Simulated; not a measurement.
## Ta_i (6-fold void) (+1) in a 40-atom cell of KTaO3 (Pm-3m)

One charge state (+1) of a self-interstitial in KTaO3 (Pm-3m), run in a cell of 40 host atoms with 1 Ta put in.

Program: an electronic-structure code. Level of theory: plane-wave PAW DFT, LDA; relaxation and single points of a defect supercell at fixed charge in a uniform background. Results are calculated unless marked as measured.

**1. Starting point**

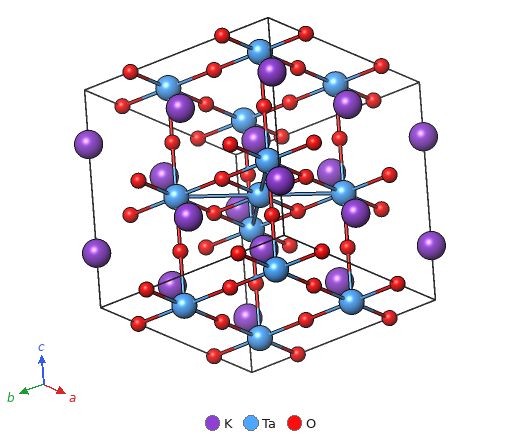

The starting structure, seen from a free direction (potassium purple, tantalum blue, oxygen red). Some periodic images of atoms are drawn too.

The cell holds 41 atoms: 8 K, 9 Ta and 24 O. Its edges and angles: a = 7.904 Å, b = 7.904 Å, c = 7.904 Å, α = 90.0°, β = 90.0°, γ = 90.0°. It derives from KTaO3 (space group Pm-3m). Nearest the centre at fractional (0.250, 0.250, 1.000): Ta41 at 0.00 Å, K1 at 1.98 Å, K6 at 1.98 Å, O3 at 1.98 Å, O15 at 1.98 Å, O23 at 1.98 Å, O5 at 1.98 Å, Ta12 at 2.79 Å. The cell carries charge +1.

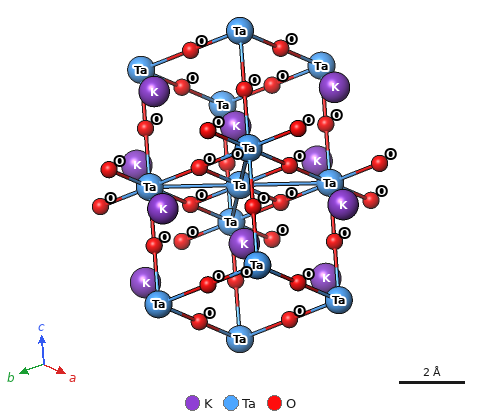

The atoms within 5 Å of the centre.

Coordinates:

```xyz
41
Lattice="7.9040 0.0000 0.0000 0.0000 7.9040 0.0000 0.0000 0.0000 7.9040" Properties=species:S:1:pos:R:3 pbc="T T T"
K     1.9760    1.9760    1.9760
Ta    0.0000    0.0000    0.0000
O     0.0000    1.9760    0.0000
O     0.0000    0.0000    1.9760
O     1.9760    0.0000    0.0000
K     1.9760    1.9760    5.9280
Ta    0.0000    0.0000    3.9520
O     0.0000    1.9760    3.9520
O     0.0000    0.0000    5.9280
O     1.9760    0.0000    3.9520
K     1.9760    5.9280    1.9760
Ta    0.0000    3.9520    0.0000
O     0.0000    5.9280    0.0000
O     0.0000    3.9520    1.9760
O     1.9760    3.9520    0.0000
K     1.9760    5.9280    5.9280
Ta    0.0000    3.9520    3.9520
O     0.0000    5.9280    3.9520
O     0.0000    3.9520    5.9280
O     1.9760    3.9520    3.9520
K     5.9280    1.9760    1.9760
Ta    3.9520    0.0000    0.0000
O     3.9520    1.9760    0.0000
O     3.9520    0.0000    1.9760
O     5.9280    0.0000    0.0000
K     5.9280    1.9760    5.9280
Ta    3.9520    0.0000    3.9520
O     3.9520    1.9760    3.9520
O     3.9520    0.0000    5.9280
O     5.9280    0.0000    3.9520
K     5.9280    5.9280    1.9760
Ta    3.9520    3.9520    0.0000
O     3.9520    5.9280    0.0000
O     3.9520    3.9520    1.9760
O     5.9280    3.9520    0.0000
K     5.9280    5.9280    5.9280
Ta    3.9520    3.9520    3.9520
O     3.9520    5.9280    3.9520
O     3.9520    3.9520    5.9280
O     5.9280    3.9520    3.9520
Ta    1.9760    1.9760    7.9040
```

Known beforehand: the electronic dielectric constant, 5.45, and the static one, 231.95, computed on the host (DFPT, LDA).

The cell's shortest repeat is 7.9 Å.

**2. Geometry, LDA**

Random displacements of about 0.03 Å break the site symmetry at the start, so that the relaxation can reach a distorted minimum if there is one. Forces are taken at one point at (¼, ¼, ¼). The cell holds 1 electron fewer than the neutral one, with a uniform background that keeps it neutral on the whole.

Contents of qp1.relax/input.yaml:

```yaml
crystal:
  lattice:
    - [3.95197806, 0.0, 0.0]
    - [0.0, 3.95197806, 0.0]
    - [0.0, 0.0, 3.95197806]
  atoms:
    - { symbol: K, position: [0.5, 0.5, 0.5] }
    - { symbol: Ta, position: [0.0, 0.0, 0.0] }
    - { symbol: O, position: [0.0, 0.5, 0.0] }
    - { symbol: O, position: [0.0, 0.0, 0.5] }
    - { symbol: O, position: [0.5, 0.0, 0.0] }
  supercell: [2, 2, 2]
  defects: [{ interstitial: { symbol: Ta, position: [0.25, 0.25, 1.0] } }]
total_charge: 1
basis:
  ecutwfc: 420
  xc_grid: 2
hamiltonian:
  xc: lda
kpoints:
  mp_grid: { grid: [1, 1, 1], shift: [0.25, 0.25, 0.25] }
scf:
  occupations: { method: fixed }
  max_iter: 100
output:
  forces: true
  charged_corrections: { epsilon: 5.45, static_epsilon: 231.95 }
relax:
  f_tol: 0.01
  max_steps: 80
  random_displacement: { amplitude: 0.03, seed: 8201 }
checkpoint:
  write: "../qp1.relax.run"
  compress: false
  write_wavefunctions: true
  write_every: 100000
```

On the command line:

```
$ dft run input.yaml --threads 4 --pin off --max-ram 6594MiB --backend cpu --events-out ev --progress --plain --runs-dir out
```

Numbers of over 12 decimals in the logs are rounded to 6 here.

What it wrote:

```text
[... repeated set-up lines and file paths are left out, and long positions are rounded to six places ...]
Engine: dft, x86_64-unknown-linux-gnu
Pseudopotentials: kind: paw
Pseudopotential: K, paw, valence charge 9, recommended cutoff 420 eV (normal), K.paw
Pseudopotential: Ta, paw, valence charge 13, recommended cutoff 420 eV (normal), Ta.paw
Pseudopotential: O, paw, valence charge 6, recommended cutoff 420 eV (normal), O.paw
Functional definition: SPW92
  exchange = slater_x
  correlation = pw_c
Crystal: 41 atoms, lattice volume = 493.780 Å³
Basis set: ecut = 420 eV, 9771 PW (Γ), exchange–correlation on 108×108×108 points (8 copies of the dense FFT grid, shifted against one another)
Bands: 207, of which v1, the nominal top of the filled ones, is band 166 counted from 1 (165 counted from 0)
Symmetry: 1 space group operations
k-points: 1
Non-local potential: K, projectors of the file, l = 0: 3, l = 1: 2, l = 2: 2
Non-local potential: Ta, projectors of the file, l = 0: 3, l = 1: 2, l = 2: 2, l = 3: 1
Non-local potential: O, projectors of the file, l = 0: 2, l = 1: 2, l = 2: 1
PAW form: soft (Blöchl's): semilocal exchange-correlation on the pseudo side does not see the compensation charge
PAW frozen core: K, regenerated for the run's functional, and the local potential with it (the file was generated under x = pbe(κ = 0.804, μ = 0.219515), c = pbe(β = 0.066725))
PAW frozen core: Ta, regenerated for the run's functional, and the local potential with it (the file was generated under x = pbe(κ = 0.804, μ = 0.219515), c = pbe(β = 0.066725))
PAW frozen core: O, regenerated for the run's functional, and the local potential with it (the file was generated under x = pbe(κ = 0.804, μ = 0.219515), c = pbe(β = 0.066725))
PAW one-centre angular grid: K, 110 points (default); XC on 64 Gauss nodes
PAW one-centre angular grid: Ta, 590 points (default); XC on 64 Gauss nodes
PAW one-centre angular grid: O, 110 points (default); XC on 64 Gauss nodes
Initial density: superposition of atomic densities (neutral atoms scaled as one to the charged cell's electrons: chi_scale 0, normalization atom), corrected by the library's trained network
Initial wavefunctions: pseudopotential atomic-orbital guess
Functional: x = slater, c = lda
SCF iter   1: F=—  HF=-112491.630067 eV  |F-HF|=—  |Δ(HF+E_count)|=         —  Δρ=2.45e-2  dr2=3.71e0  ethr=1.77e-3  ⟨swp⟩=5.0  Hψ=687  notcnv=0  defer=39
preconditioner: auto → Resta (q_TF=auto, 2.554 Å⁻¹)  ε∞=5.1  [insulator: Δε(μ)=0.038 eV  Ē_g=12.942 eV  n_scr=146 (ndim 8)  ℏωp=26.1 eV  f_vac=0.012  ε∞_Penn≈5.1]
SCF iter   2: F=—  HF=-112491.167694 eV  |F-HF|=—  |Δ(HF+E_count)|=   4.62e-1  Δρ=2.15e-2  dr2=1.65e0  ethr=1.12e-3  ⟨swp⟩=3.0  Hψ=318  notcnv=0  defer=39
SCF iter   3: F=—  HF=-112490.952429 eV  |F-HF|=—  |Δ(HF+E_count)|=   2.15e-1  Δρ=1.38e-2  dr2=7.66e-1  ethr=4.96e-4  ⟨swp⟩=2.0  Hψ=297  notcnv=0  defer=39
SCF iter   4: F=—  HF=-112490.894676 eV  |F-HF|=—  |Δ(HF+E_count)|=   5.78e-2  Δρ=1.31e-2  dr2=5.56e-1  ethr=2.31e-4  ⟨swp⟩=2.0  Hψ=241  notcnv=0  defer=37
SCF iter   5: F=—  HF=-112490.875304 eV  |F-HF|=—  |Δ(HF+E_count)|=   1.94e-2  Δρ=1.35e-2  dr2=5.54e-1  ethr=1.67e-4  ⟨swp⟩=1.0  Hψ=174  notcnv=0  defer=33
SCF iter   6: F=—  HF=-112490.880740 eV  |F-HF|=—  |Δ(HF+E_count)|=   5.44e-3  Δρ=1.14e-2  dr2=4.59e-1  ethr=1.67e-4  ⟨swp⟩=1.0  Hψ=174  notcnv=0  defer=33
SCF iter   7: F=—  HF=-112490.870465 eV  |F-HF|=—  |Δ(HF+E_count)|=   1.03e-2  Δρ=1.08e-2  dr2=3.98e-1  ethr=1.38e-4  ⟨swp⟩=1.0  Hψ=222  notcnv=0  defer=33
SCF iter   8: F=—  HF=-112490.867283 eV  |F-HF|=—  |Δ(HF+E_count)|=   3.18e-3  Δρ=1.44e-2  dr2=7.34e-1  ethr=1.20e-4  ⟨swp⟩=2.0  Hψ=175  notcnv=0  defer=33
SCF iter   9: F=—  HF=-112490.856019 eV  |F-HF|=—  |Δ(HF+E_count)|=   1.13e-2  Δρ=7.61e-3  dr2=2.09e-1  ethr=1.20e-4  ⟨swp⟩=1.0  Hψ=174  notcnv=0  defer=33
SCF iter  10: F=—  HF=-112490.855876 eV  |F-HF|=—  |Δ(HF+E_count)|=   1.42e-4  Δρ=8.74e-3  dr2=2.75e-1  ethr=6.28e-5  ⟨swp⟩=1.0  Hψ=174  notcnv=0  defer=33
SCF iter  11: F=—  HF=-112490.854769 eV  |F-HF|=—  |Δ(HF+E_count)|=   1.11e-3  Δρ=9.24e-3  dr2=3.03e-1  ethr=6.28e-5  ⟨swp⟩=1.0  Hψ=174  notcnv=0  defer=33
SCF iter  12: F=—  HF=-112490.853558 eV  |F-HF|=—  |Δ(HF+E_count)|=   1.21e-3  Δρ=2.84e-3  dr2=2.26e-2  ethr=6.28e-5  ⟨swp⟩=1.0  Hψ=174  notcnv=0  defer=33
SCF iter  13: F=—  HF=-112490.854009 eV  |F-HF|=—  |Δ(HF+E_count)|=   4.51e-4  Δρ=7.36e-3  dr2=1.52e-1  ethr=6.81e-6  ⟨swp⟩=1.0  Hψ=174  notcnv=0  defer=33  recentre
SCF iter  14: F=—  HF=-112490.854661 eV  |F-HF|=—  |Δ(HF+E_count)|=   6.51e-4  Δρ=1.16e-2  dr2=4.37e-1  ethr=6.81e-6  ⟨swp⟩=1.0  Hψ=174  notcnv=0  defer=33
SCF iter  15: F=—  HF=-112490.855021 eV  |F-HF|=—  |Δ(HF+E_count)|=   3.61e-4  Δρ=9.55e-3  dr2=3.18e-1  ethr=6.81e-6  ⟨swp⟩=1.0  Hψ=174  notcnv=0  defer=33
SCF iter  16: F=—  HF=-112490.853882 eV  |F-HF|=—  |Δ(HF+E_count)|=   1.14e-3  Δρ=7.61e-3  dr2=2.01e-1  ethr=6.81e-6  ⟨swp⟩=1.0  Hψ=174  notcnv=0  defer=33
SCF iter  17: F=—  HF=-112490.853324 eV  |F-HF|=—  |Δ(HF+E_count)|=   5.59e-4  Δρ=3.54e-3  dr2=4.19e-2  ethr=6.81e-6  ⟨swp⟩=1.0  Hψ=174  notcnv=0  defer=33
SCF iter  18: F=—  HF=-112490.853201 eV  |F-HF|=—  |Δ(HF+E_count)|=   1.22e-4  Δρ=1.18e-3  dr2=5.12e-3  ethr=6.81e-6  ⟨swp⟩=1.0  Hψ=174  notcnv=0  defer=33
SCF iter  19: F=—  HF=-112490.853116 eV  |F-HF|=—  |Δ(HF+E_count)|=   8.54e-5  Δρ=1.41e-3  dr2=6.27e-3  ethr=1.54e-6  ⟨swp⟩=1.0  Hψ=174  notcnv=0  defer=33
SCF iter  20: F=—  HF=-112490.853076 eV  |F-HF|=—  |Δ(HF+E_count)|=   4.01e-5  Δρ=1.09e-3  dr2=3.61e-3  ethr=1.54e-6  ⟨swp⟩=1.0  Hψ=174  notcnv=0  defer=33
SCF iter  21: F=—  HF=-112490.853028 eV  |F-HF|=—  |Δ(HF+E_count)|=   4.80e-5  Δρ=2.80e-3  dr2=2.80e-2  ethr=1.09e-6  ⟨swp⟩=1.0  Hψ=174  notcnv=0  defer=33  recentre
SCF iter  22: F=—  HF=-112490.853042 eV  |F-HF|=—  |Δ(HF+E_count)|=   1.41e-5  Δρ=2.92e-3  dr2=2.97e-2  ethr=1.09e-6  ⟨swp⟩=1.0  Hψ=174  notcnv=0  defer=33
SCF iter  23: F=—  HF=-112490.853145 eV  |F-HF|=—  |Δ(HF+E_count)|=   1.03e-4  Δρ=6.96e-3  dr2=1.66e-1  ethr=1.09e-6  ⟨swp⟩=1.0  Hψ=174  notcnv=0  defer=33  recentre
SCF iter  24: F=—  HF=-112490.853015 eV  |F-HF|=—  |Δ(HF+E_count)|=   1.30e-4  Δρ=1.08e-3  dr2=3.93e-3  ethr=1.09e-6  ⟨swp⟩=1.0  Hψ=174  notcnv=0  defer=33
SCF iter  25: F=—  HF=-112490.853021 eV  |F-HF|=—  |Δ(HF+E_count)|=   5.97e-6  Δρ=2.98e-4  dr2=3.07e-4  ethr=1.09e-6  ⟨swp⟩=1.0  Hψ=174  notcnv=0  defer=33
SCF iter  26: F=—  HF=-112490.854126 eV  |F-HF|=—  |Δ(HF+E_count)|=   1.10e-3  Δρ=4.14e-5  dr2=4.76e-6  ethr=9.24e-8  ⟨swp⟩=1.0  Hψ=174  notcnv=0  defer=33
[...]
relax step   5: F+E_penalty+E_count = -112496.08486719 eV  Δ(F+E_penalty+E_count) = -2.930e-2 eV  max|allowed force component| = 4.794e-1 eV/Å  Δτ_max = 0.0789 Å  (9 SCF iters, dr2 threshold 2.17e-5 eV, accepted)
relax step   6: F+E_penalty+E_count = -112496.12183933 eV  Δ(F+E_penalty+E_count) = -3.697e-2 eV  max|allowed force component| = 4.416e-1 eV/Å  Δτ_max = 0.0266 Å  (6 SCF iters, dr2 threshold 3.08e-5 eV, accepted)
relax step   7: F+E_penalty+E_count = -112496.02484481 eV  Δ(F+E_penalty+E_count) = +9.699e-2 eV  max|allowed force component| = 6.924e-1 eV/Å  Δτ_max = 0.1393 Å  (6 SCF iters, dr2 threshold 1.00e-4 eV, rejected (line search))
relax step   8: F+E_penalty+E_count = -112496.15042377 eV  Δ(F+E_penalty+E_count) = -2.858e-2 eV  max|allowed force component| = 2.219e-1 eV/Å  Δτ_max = 0.0576 Å  (10 SCF iters, accepted)
relax step   9: F+E_penalty+E_count = -112495.98528284 eV  Δ(F+E_penalty+E_count) = +1.651e-1 eV  max|allowed force component| = 8.944e-1 eV/Å  Δτ_max = 0.1000 Å  (7 SCF iters, dr2 threshold 1.24e-5 eV, rejected (line search))
relax step  10: F+E_penalty+E_count = -112496.14473527 eV  Δ(F+E_penalty+E_count) = +5.688e-3 eV  max|allowed force component| = 3.010e-1 eV/Å  Δτ_max = 0.0500 Å  (9 SCF iters, rejected (line search))
relax step  11: F+E_penalty+E_count = -112496.15866705 eV  Δ(F+E_penalty+E_count) = -8.243e-3 eV  max|allowed force component| = 6.437e-2 eV/Å  Δτ_max = 0.0190 Å  (9 SCF iters, accepted)
relax step  12: F+E_penalty+E_count = -112496.15907667 eV  Δ(F+E_penalty+E_count) = -4.096e-4 eV  max|allowed force component| = 3.840e-2 eV/Å  Δτ_max = 0.0057 Å  (7 SCF iters, dr2 threshold 3.49e-7 eV, accepted)
relax step  13: F+E_penalty+E_count = -112496.15862390 eV  Δ(F+E_penalty+E_count) = +4.528e-4 eV  max|allowed force component| = 7.762e-2 eV/Å  Δτ_max = 0.0108 Å  (7 SCF iters, dr2 threshold 1.24e-7 eV, rejected (line search))
relax step  14: F+E_penalty+E_count = -112496.15963939 eV  Δ(F+E_penalty+E_count) = -5.627e-4 eV  max|allowed force component| = 2.640e-2 eV/Å  Δτ_max = 0.0053 Å  (7 SCF iters, accepted)
relax step  15: F+E_penalty+E_count = -112496.15862652 eV  Δ(F+E_penalty+E_count) = +1.013e-3 eV  max|allowed force component| = 1.097e-1 eV/Å  Δτ_max = 0.0202 Å  (7 SCF iters, dr2 threshold 2.48e-7 eV, rejected (line search))
relax step  16: F+E_penalty+E_count = -112496.15966026 eV  Δ(F+E_penalty+E_count) = -2.087e-5 eV  max|allowed force component| = 5.376e-2 eV/Å  Δτ_max = 0.0101 Å  (7 SCF iters, accepted)
relax step  17: F+E_penalty+E_count = -112496.16009305 eV  Δ(F+E_penalty+E_count) = -4.328e-4 eV  max|allowed force component| = 1.221e-2 eV/Å  Δτ_max = 0.0046 Å  (5 SCF iters, dr2 threshold 1.37e-6 eV, accepted)
SCF iter   1: F=—  HF=-112496.159071 eV  |F-HF|=—  |Δ(HF+E_count)|=         —  Δρ=2.71e-4  dr2=3.09e-4  ethr=2.21e-7  ⟨swp⟩=4.0  Hψ=410  notcnv=0  defer=39
SCF iter   2: F=—  HF=-112496.159006 eV  |F-HF|=—  |Δ(HF+E_count)|=   6.48e-5  Δρ=1.30e-4  dr2=7.46e-5  ethr=9.31e-8  ⟨swp⟩=2.0  Hψ=380  notcnv=0  defer=34
SCF iter   3: F=—  HF=-112496.160123 eV  |F-HF|=—  |Δ(HF+E_count)|=   1.12e-3  Δρ=5.25e-5  dr2=1.52e-5  ethr=2.25e-8  ⟨swp⟩=2.0  Hψ=295  notcnv=0  defer=34
SCF iter   4: F=—  HF=-112496.160121 eV  |F-HF|=—  |Δ(HF+E_count)|=   2.65e-6  Δρ=2.00e-5  dr2=2.93e-6  ethr=4.57e-9  ⟨swp⟩=2.0  Hψ=265  notcnv=0  defer=34
SCF iter   5: F=—  HF=-112496.160120 eV  |F-HF|=—  |Δ(HF+E_count)|=   7.23e-7  Δρ=7.01e-6  dr2=3.04e-7  ethr=8.82e-10  ⟨swp⟩=2.0  Hψ=269  notcnv=0  defer=34
SCF iter   6: F=-112496.160120 eV  HF=-112496.160120 eV  |F-HF|=2.16e-8  |Δ(HF+E_count)|=   7.79e-8  Δρ=2.56e-6  dr2=4.12e-8  ethr=3.01e-11  ⟨swp⟩=4.0  Hψ=665  notcnv=0
SCF 18 converged in 6 iterations: F = -112496.160120 eV  dr2 = 4.12e-8
relax step  18: F+E_penalty+E_count = -112496.16011974 eV  Δ(F+E_penalty+E_count) = -2.669e-5 eV  max|allowed force component| = 7.066e-3 eV/Å  Δτ_max = 0.0017 Å  (6 SCF iters, accepted)
NSCF: frozen V_eff on 1 k-points
the band table was solved once a step of the walk had ended and its energy, with any forces and stress, was formed, with the checks that follow a solve (944 applications of the Hamiltonian). They found nothing against the state; [...]
SCF converged after 6 iterations
Free energy (F): -112496.160120 eV
Harris-Foulkes:  -112496.160120 eV  (|F-HF|=2.16e-8)
Internal energy: -112496.160120 eV  (E = F + TS)
E sigma→0 (E₀):  -112496.160120 eV
Fermi energy:    11.895171 eV
--- Per-component energies (eV) ---
  E_band       = -1949.084134
  E_kinetic    = 9537.018214
  E_local      = -18076.369379  (includes V_loc(G=0)·N_el)
  E_nonlocal   = 1507.571348
  E_hartree    = 6337.671261
  E_xc         = -4763.060722
  E_vxc        = -5392.290808  (∫ρ·V_xc dr)
  E_paw        = -82821.898418  (= ΣΔE_a)
  E_vpaw       = -2200.416655  (= ΣTr[D̂ρ^β])
  E_aug_tail   = 0.060398  (compensation charges beyond the density's cutoff)
  E_ewald      = -24223.869061
  E_core_change = 6.716240  (= ΣΔE_core)
  E_smearing   = -0.000000  (= −TS)
  E_closure    = 0.000000  (closes the sum)
  E_deformation_potential = 20.247851  (in the stress; not in F)
  Σ components = -112496.160120   (vs F -112496.160120, Δ=0.00e0)
--- Forces (eV/Å), atoms counted from 1 ---
  atom   1  K     -0.00053878    -0.00015418    -0.00015594
  atom   2  Ta    -0.00100196     0.00119314    -0.00106375
  atom   3  O     -0.00490542     0.00200038     0.00074189
  [... 1 atom left out ...]
  atom   5  O      0.00072296     0.00193383     0.00031522
  atom   6  K      0.00008140    -0.00023260    -0.00023769
  [... 5 atoms left out ...]
  atom  12  Ta    -0.00285315    -0.00025564    -0.00112046
  [... 2 atoms left out ...]
  atom  15  O     -0.00250578     0.00195223    -0.00090085
  [... 6 atoms left out ...]
  atom  22  Ta    -0.00362783     0.00344744     0.00153767
  atom  23  O      0.00698987    -0.00147480    -0.00088027
  [... 8 atoms left out ...]
  atom  32  Ta     0.00025780     0.00032755     0.00326977
  [... 8 atoms left out ...]
  atom  41  Ta     0.00016755    -0.00124924     0.00031645
  max |Σ_I F_I| component: 2.71e-5 eV/Å
--- Charged-cell corrections in eV (Makov–Payne, q = +1.000 e, ε = 231.950) ---
  F (periodic)     = -112496.160120  (uncorrected; the corrections below are reported, never added to it)
  E_corr1          = +0.011143  (monopole, q²α_M/2εL)
  F Makov-Payne    = -112496.148977  (F + E_corr1; no measured alignment; for a localised charge, not one spread in a band: unchecked)
  no potential alignment in this run, which stands beside a crystal: run the host's input off dft write-host-input, and read the two finished runs by dft place-levels (neither reads a slab, a wire or a sheet, whose cell leaves a vacuum)
--- Band table (eV) ---
  k-point 0: bands = ["-57.4326", "-57.4317", "-57.4295", "-57.4285", [... 199 left out ...] "18.2228", "18.3715", "18.4300", "18.5364"]
--- Relaxed structure (18 steps of the walk, 13 accepted, 0 SCFs on fresh bases) ---
  F+E_penalty+E_count = -112496.16011974 eV   max|allowed force component| = 7.066e-3 eV/Å
  atoms:
    - { symbol: K, position: [0.247559, 0.247751, 0.304861] }
    - { symbol: Ta, position: [-0.013199, -0.015923, 0.001428] }
    - { symbol: O, position: [-0.005246, 0.239874, 0.003374] }
    [... 1 atom left out ...]
    - { symbol: O, position: [0.239485, -0.019548, 0.001534] }
    - { symbol: K, position: [0.251794, 0.252860, 0.694612] }
    [... 5 atoms left out ...]
    - { symbol: Ta, position: [0.003530, 0.499254, -0.000290] }
    [... 2 atoms left out ...]
    - { symbol: O, position: [0.259819, 0.519952, -0.001986] }
    [... 6 atoms left out ...]
    - { symbol: Ta, position: [0.495752, 0.001241, -0.000215] }
    - { symbol: O, position: [0.504278, 0.260675, -0.003837] }
    [... 8 atoms left out ...]
    - { symbol: Ta, position: [0.512507, 0.516466, -0.002015] }
    [... 8 atoms left out ...]
    - { symbol: Ta, position: [0.249522, 0.250225, -0.000271] }
```

Wall time 86 s (4 threads of Intel Xeon Platinum 8488C (Sapphire Rapids), shared host); peak memory 0.93 GiB.

Relaxation path:

```tsv
step	energy less that of the first step (eV)	largest force component (eV/Å)
1	0.0000	13.3535
2	-3.8554	4.6390
3	-4.9459	1.3652
4	-5.2014	0.5001
5	-5.2307	0.4794
6	-5.2677	0.4416
7	-5.1707	0.6924
8	-5.2963	0.2219
9	-5.1312	0.8944
10	-5.2906	0.3010
11	-5.3045	0.0644
12	-5.3050	0.0384
13	-5.3045	0.0776
14	-5.3055	0.0264
15	-5.3045	0.1097
16	-5.3055	0.0538
17	-5.3060	0.0122
18	-5.3060	0.0071
```

Relaxation steps 7, 9, 10, 13, 15 were tried and not accepted.

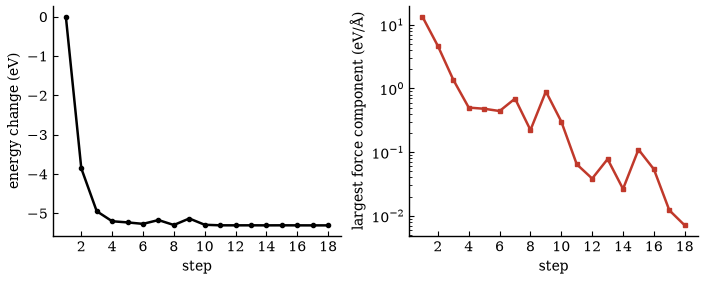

Energy and largest force along the relaxation.

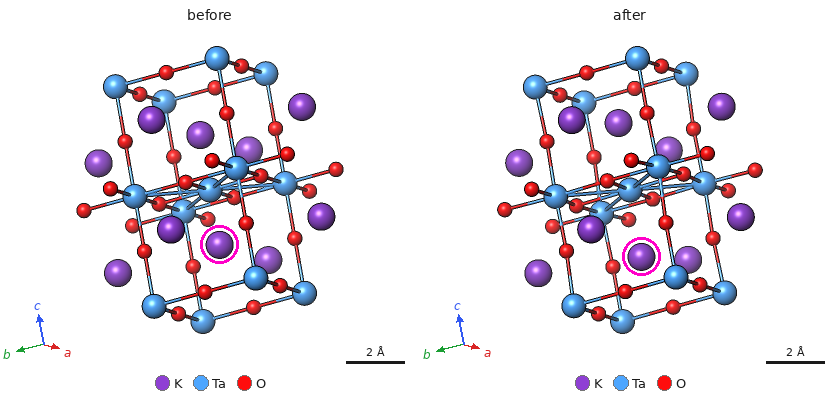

Before and after: the atoms that start within 5 Å of the centre. K6, which moves most, is ringed if it is among them.

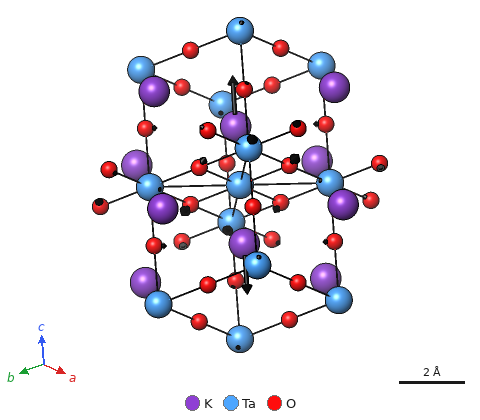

Displacements in the relaxation from the typed sites near the centre, exaggerated, the mean shift taken out; the longest in the cell stands for 0.44 Å.

The atoms that moved most (Å, from the sites as typed, ahead of the random displacement, the mean shift of all atoms taken out):

```tsv
atom	dx	dy	dz	length
K6	0.017	0.020	-0.436	0.437
K1	-0.016	-0.020	0.436	0.436
O5	-0.080	-0.157	0.014	0.177
O15	0.080	0.156	-0.014	0.176
Ta32	0.102	0.128	-0.014	0.164
Ta2	-0.101	-0.128	0.013	0.164
O3	-0.039	-0.082	0.029	0.095
O23	0.037	0.082	-0.028	0.094
```

The largest force component ends at 0.0071 eV/Å, within the tolerance of 0.01 eV/Å. The energy fell by 5.31 eV, counted from the randomly displaced start.

Neighbours of Ta41 at the end:

```tsv
atom	distance (Å)
O23	2.015
O3	2.016
O15	2.134
O5	2.134
K6	2.412
K1	2.412
Ta12	2.767
Ta22	2.768
```

(Continued in part 2 of 2.)

[Logs are printed without paths, hosts, clocks, repeated set-up lines and the standing remarks that a program may print on its own settings, such as how far it seeks lower states.]

[Hosts, paths, dates, database ids (printed as entryN), source tags and the programs' standing remarks are cut or masked in the printed files.]

[A defect's name tells the site on which it was built; relaxed atoms can leave that site.]

[For some hosts the program warned that the k-mesh of the response run may be too coarse for force constants and the static dielectric constant; such warnings are not shown here.]
